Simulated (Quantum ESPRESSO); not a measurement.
# O K edge and coordination

How does the coordination of the absorber show at the O K edge?

Each spectrum comes from a core-hole supercell calculation (Quantum ESPRESSO XSpectra, LDA, full core hole (charged cell), supercells with 6.7 to 6.9 Å between holes, Lorentzian half width 0.4 eV up to 4 eV, rising linearly to 1.75 eV at 25 eV (folded afterwards from narrower runs), without spin-orbit coupling). Logs are left out.

## Step 1: The absorbers

| crystal | absorber's surroundings | own zero (eV) | rising edge (eV) | first and strongest maxima up to 24 eV above its own zero, eV (height) |
| --- | --- | --- | --- | --- |
| Nd2SeO2 (P-3m1) | 1 Nd at 2.31 Å and 3 Nd at 2.38 Å (distorted tetrahedral, site symmetry 3m) | 525.5 | 525.7 | 0.8 eV (1.37), 4.2 eV (1.91) and 11.3 eV (0.99) |
| Nd2O3 (P-3m1) | 6 Nd at 2.68 Å (octahedral, site symmetry -3m) | 525.9 | 526.2 | 1.1 eV (2.45), 2.5 eV (1.73), 4.6 eV (1.71) and 5.4 eV (1.78) |

The rising edge is the photon energy at which the scaled intensity first reaches 0.6 (total-energy differences plus the lowest empty eigenvalue of the charged cell, less 8.8 eV, the free-atom term for the hole's spin); it carries a common error. In the free atom LDA prices this hole about 4 eV below PBE, which is itself good to a few eV.

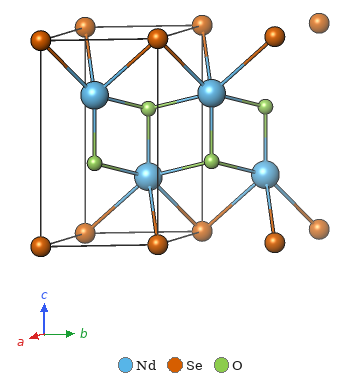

Nd2SeO2 (P-3m1) (neodymium blue, selenium orange, oxygen green). Bonds to atoms that aren't drawn are left out. 1×2×1 cells are drawn. Some periodic images of atoms are drawn too.

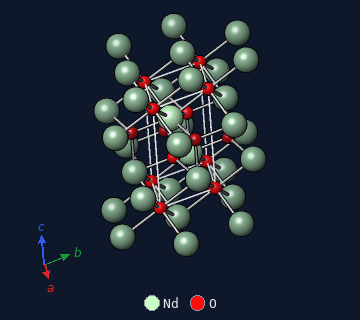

Nd2O3 (P-3m1) (neodymium light green, oxygen red). Some periodic images of atoms are drawn too.

## Step 2: The spectra

Energy from 525.5 eV, the lowest zero; each curve has a mean of 1 over its first 20 eV:

```tsv
E (eV)	Nd2SeO2	Nd2O3
-2.0	0.09	0.08
-0.5	0.24	0.18
1.0	1.26	1.22
2.5	1.41	1.59
4.0	1.89	1.26
5.5	1.21	1.69
7.0	0.86	0.92
8.5	0.87	0.84
10.0	0.98	0.59
11.5	0.99	0.59
13.0	0.87	0.68
14.5	0.77	0.75
16.0	0.80	0.72
17.5	0.77	0.80
19.0	0.77	0.87
20.5	0.75	0.84
22.0	0.74	0.77
23.5	0.73	0.63
25.0	0.70	0.52
26.5	0.68	0.47
28.0	0.65	0.49
29.5	0.63	0.56
31.0	0.62	0.64
```

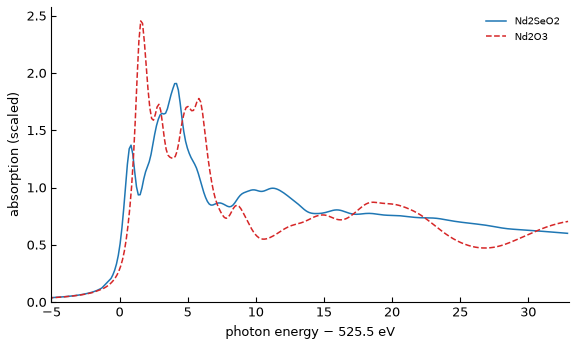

The O K edges.

## Step 3: Reading

After the best relative shift (up to 4 eV allowed) the shapes differ by 30 % r.m.s. (of the curve's own r.m.s. level). Between 0 and 20 eV on the axis shown, they part most near 1.6 eV, where Nd2O3 (P-3m1) is higher by 1.5. The rising edges span 0.4 eV, lowest for Nd2SeO2 (P-3m1). A K edge sees empty p states on the absorber.

The run has no spin polarisation, although Nd can carry a moment. Lanthanide 4f electrons are frozen in the core. Lifetime broadening is put in by hand, and intensities beyond about 20 eV depend on it. Nd2O3 (P-3m1) has several inequivalent sites of the absorber; only the listed one is shown, while a measurement adds them all. The structures are entries of the Crystallography Open Database and the Materials Project (computed), used as given.

Wall times in the study that this comes from, which may hold more runs than are used here (LDA), on shared hosts:

| program | run | formula | atoms | k-mesh | cutoff | core hole | hardware | runs | wall time |
| --- | --- | --- | --- | --- | --- | --- | --- | --- | --- |
| Quantum ESPRESSO's pw.x | SCF | Nd2O3 | 5 | 8×8×5 | 50 Ry | – | 4 MPI ranks of AMD EPYC 9R14 (Zen 4) | 1 | 17 s |
| Quantum ESPRESSO's pw.x | SCF | Nd2O3 | 15 | 4×4×4 | 50 Ry | – | 4 MPI ranks of AMD EPYC 9R14 (Zen 4) | 1 | 99 s |
| Quantum ESPRESSO's ld1.x | pseudopotential | Nd2O3 | 15 | – | – | FCH | 1 thread of AMD EPYC 9R14 (Zen 4) | 1 | 0.96 s |
| Quantum ESPRESSO's pw.x | SCF | Nd2O3 | 15 | 4×4×4 | 50 Ry | FCH | 4 MPI ranks of AMD EPYC 9R14 (Zen 4) | 2 | 78 to 83 s each |
| Quantum ESPRESSO's xspectra.x | absorption spectrum | Nd2O3 | 15 | 4×4×4 | 50 Ry | FCH | 4 MPI ranks of AMD EPYC 9R14 (Zen 4) | 1 | 2.7 min |
| Quantum ESPRESSO's ld1.x | pseudopotential | Nd2O3 | 15 | – | – | HCH | 1 thread of AMD EPYC 9R14 (Zen 4) | 1 | 0.91 s |
| Quantum ESPRESSO's pw.x | SCF | Nd2SeO2 | 5 | 8×8×4 | 50 Ry | – | 4 MPI ranks of Arm Neoverse V1 | 1 | 27 s |
| Quantum ESPRESSO's pw.x | SCF | Nd2SeO2 | 15 | 3×3×3 | 50 Ry | – | 4 MPI ranks of Arm Neoverse V1 | 1 | 80 s |
| Quantum ESPRESSO's ld1.x | pseudopotential | Nd2SeO2 | 15 | – | – | FCH | 1 thread of Arm Neoverse V1 | 1 | 0.65 s |
| Quantum ESPRESSO's pw.x | SCF | Nd2SeO2 | 15 | 3×3×3 | 50 Ry | FCH | 4 MPI ranks of Arm Neoverse V1 | 1 | 74 s |
| Quantum ESPRESSO's xspectra.x | absorption spectrum | Nd2SeO2 | 15 | 4×4×3 | 50 Ry | FCH | 4 MPI ranks of Arm Neoverse V1 | 1 | 2.8 min |
| Quantum ESPRESSO's pw.x | SCF | Nd2SeO2 | 15 | 3×3×3 | 50 Ry | XCH | 4 MPI ranks of Arm Neoverse V1 | 1 | 85 s |

Each time is that of one step. Some steps read the files of earlier runs, which need not all be listed here.

[Logs are printed without paths, hosts, clocks, repeated set-up lines and the standing remarks that a program may print on its own settings, such as how far it seeks lower states.]

[Hosts, paths, dates, database ids (printed as entryN), source tags and the programs' standing remarks are cut or masked in the printed files.]

[This study's Quantum ESPRESSO runs used version 7.5.]
